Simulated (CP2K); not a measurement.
# Energy of Mn along an even scaling of the cell

System: Mn (P6₃/mmc, 2 atoms in the cell).
Method: Kohn-Sham DFT of a periodic cell, PBE, GTH-PBE with UZH-TZVP basis (short-range sets on d metals), spin-polarised (CP2K 2026.2).

The 6 runs differ only in the geometry, by an even scaling of the cell at fixed fractional positions. The structure derives from a Materials Project entry.

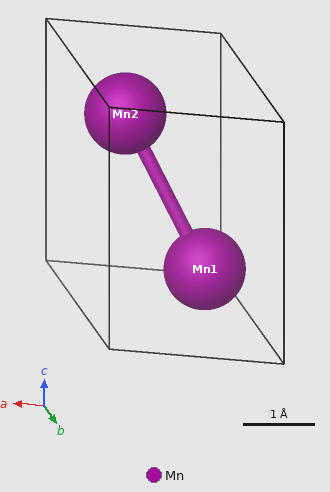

Figure 1. The structure of run 4 (ball-and-stick view of the cell of the calculation, seen at an oblique angle; atoms are numbered from 1 in the order of the input).

### Input of run 4
```
&GLOBAL
  PROJECT mn_eos
  RUN_TYPE ENERGY_FORCE
  PRINT_LEVEL LOW
&END GLOBAL
&FORCE_EVAL
  METHOD QS
  STRESS_TENSOR ANALYTICAL
  &DFT
    BASIS_SET_FILE_NAME BASIS_MOLOPT_UCL
    POTENTIAL_FILE_NAME GTH_POTENTIALS
    UKS T
    MULTIPLICITY 9
    WFN_RESTART_FILE_NAME previous-RESTART.kp
    &MGRID
      CUTOFF 500
      REL_CUTOFF 60
      NGRIDS 5
    &END MGRID
    &QS
      METHOD GPW
      EPS_DEFAULT 1.0E-10
    &END QS
    &KPOINTS
      SCHEME MONKHORST-PACK 12 12 7
      GAMMA_CENTERED T
      SYMMETRY T
      SYMMETRY_BACKEND SPGLIB
    &END KPOINTS
    &SCF
      SCF_GUESS RESTART
      EPS_SCF 1.0E-6
      MAX_SCF 150
      ADDED_MOS 16 24
      CHOLESKY OFF
      EPS_EIGVAL 1.0E-7
      &DIAGONALIZATION ON
        ALGORITHM STANDARD
      &END DIAGONALIZATION
      &MIXING ON
        METHOD PULAY_MIXING
        ALPHA 0.4
        BETA 1.5
        NBUFFER 6
      &END MIXING
      &SMEAR ON
        METHOD FERMI_DIRAC
        ELECTRONIC_TEMPERATURE [K] 580.226
      &END SMEAR
    &END SCF
    &XC
      &XC_FUNCTIONAL PBE
      &END XC_FUNCTIONAL
    &END XC
    &PRINT
      &KPOINTS ON
      &END KPOINTS
      &MULLIKEN ON
      &END MULLIKEN
      &MO ON
        ENERGIES T
        OCCUPATION_NUMBERS T
        &EACH
          QS_SCF 0
        &END EACH
        ADD_LAST NUMERIC
      &END MO
    &END PRINT
  &END DFT
  &SUBSYS
    &CELL
      A 2.5000942351 0.0000000000 0.0000000000
      B -1.2500471176 2.1651451195 0.0000000000
      C 0.0000000000 0.0000000000 4.0528593201
      PERIODIC XYZ
    &END CELL
    &COORD
      SCALED
      Mn  0.3333333333 0.6666666667 0.2500000000
      Mn  0.6666666667 0.3333333333 0.7500000000
    &END COORD
    &KIND Mn
      BASIS_SET TZVP-MOLOPT-SR-GTH-q15
      POTENTIAL GTH-PBE-q15
      MAGNETIZATION 4.0
    &END KIND
    &PRINT
      &ATOMIC_COORDINATES ON
      &END ATOMIC_COORDINATES
      &CELL ON
      &END CELL
    &END PRINT
  &END SUBSYS
  &PRINT
    &FORCES ON
    &END FORCES
    &STRESS_TENSOR ON
    &END STRESS_TENSOR
  &END PRINT
&END FORCE_EVAL
```

Command:
```bash
OMP_NUM_THREADS=1 cp2k.psmp -i mn_eos.inp -o mn_eos.out
```

Lattice vectors (Å) and fractional positions of run 4:
```
   2.500094    0.000000    0.000000
  -1.250047    2.165145    0.000000
   0.000000    0.000000    4.052859
Mn  0.333333  0.666667  0.250000
Mn  0.666667  0.333333  0.750000
```

Run 3 differs from it as follows:
```diff
-      A 2.5000942351 0.0000000000 0.0000000000
-      B -1.2500471176 2.1651451195 0.0000000000
-      C 0.0000000000 0.0000000000 4.0528593201
+      A 2.4669765047 0.0000000000 0.0000000000
+      B -1.2334882524 2.1364643236 0.0000000000
+      C 0.0000000000 0.0000000000 3.9991727429
```

### Results, with one run withheld

```csv
run,volume per atom (Å³),"free energy per atom, from the lowest run given (meV)",pressure (GPa)
1,10.109,28.10,18.88
2,10.324,7.76,11.56
3,10.539,?,?
4,10.969,0.00,−6.23
5,11.184,11.60,−10.97
6,11.399,29.23,−15.22
```

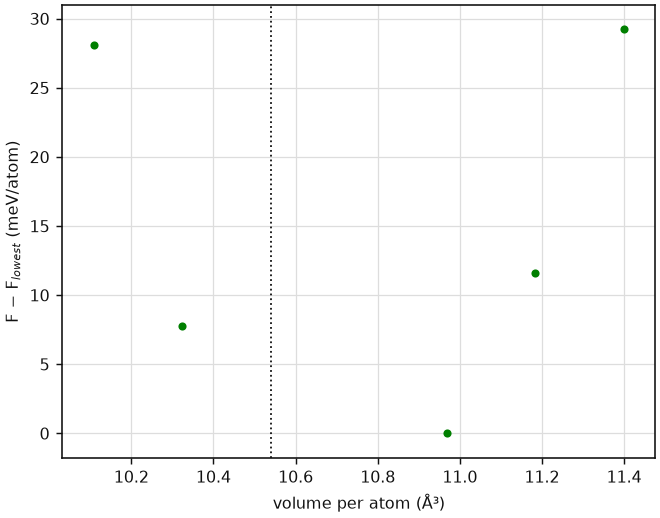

Figure 2. Free energy per atom of the runs given; the dotted line marks run 3.

Estimate the energy of run 3 from the others.

A cubic polynomial in V^(−2/3) (the Birch–Murnaghan form), fitted to the 5 runs given, misses them by at most 0.08 meV per atom. With x = V^(−2/3) − 0.20495 Å⁻², it reads F = −5.008 − 886.47 x + 4.9928e+05 x² + 1.5427e+06 x³ (meV per atom). At run 3 it gives −2.95 meV per atom, and the run itself gives −3.26. The slope of the fit gives a pressure −dF/dV of 4.72 GPa there, and the run prints 4.98 GPa. The two needn't agree exactly: the fit is approximate, and the printed stress is taken on a finite basis. The fit has its minimum at 10.708 Å³ per atom, where V d²F/dV² gives 284 GPa. Cell shape and fractional positions are held, so this is the stiffness under even scaling; the relaxed bulk modulus wasn't computed.

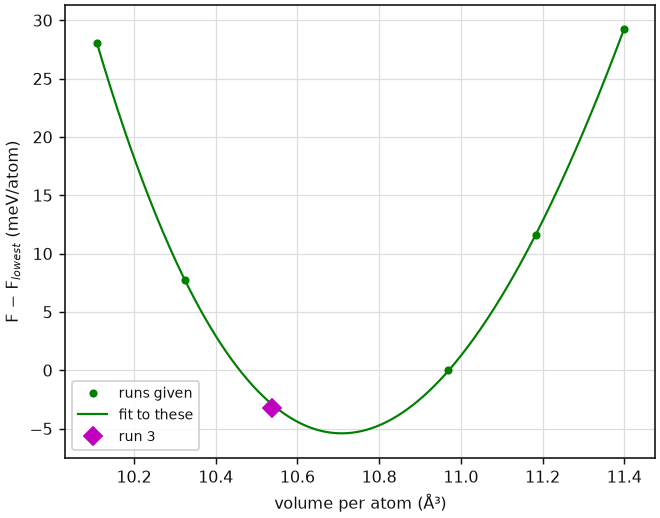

Figure 3. The fit and the withheld run.

### Some lines of the output (run 3)
```
[...]
 CELL_REF| Volume [angstrom^3]:                                        21.078069
                        Smear method:                                FERMI_DIRAC
  Step     Update method      Time    Convergence         Total energy    Change
  Fermi energy:                                                 0.57923114115302
  Total energy:                                              -208.22640734131213
  Total energy (extrapolated to T->0):                       -208.22601601795824
 MO| E(Fermi):            0.579231 a.u.         15.761681 eV
 MO| Band gap:            0.014616 a.u.          0.397721 eV
 MO| Band gap:            0.015736 a.u.          0.428188 eV
 MO| Band gap:            0.024220 a.u.          0.659055 eV
 MO| Band gap:            0.055719 a.u.          1.516203 eV
 MO| Band gap:            0.010888 a.u.          0.296276 eV
 MO| Band gap:            0.014470 a.u.          0.393758 eV
 MO| Band gap:            0.014733 a.u.          0.400899 eV
```

Run times: 6 timed runs behind this (PBE single point; inputs of 2 atoms) needed 2 to 2.4 min of wall time each (median 2.2 min), on one thread of Arm Neoverse V1. The hosts were shared with other jobs.
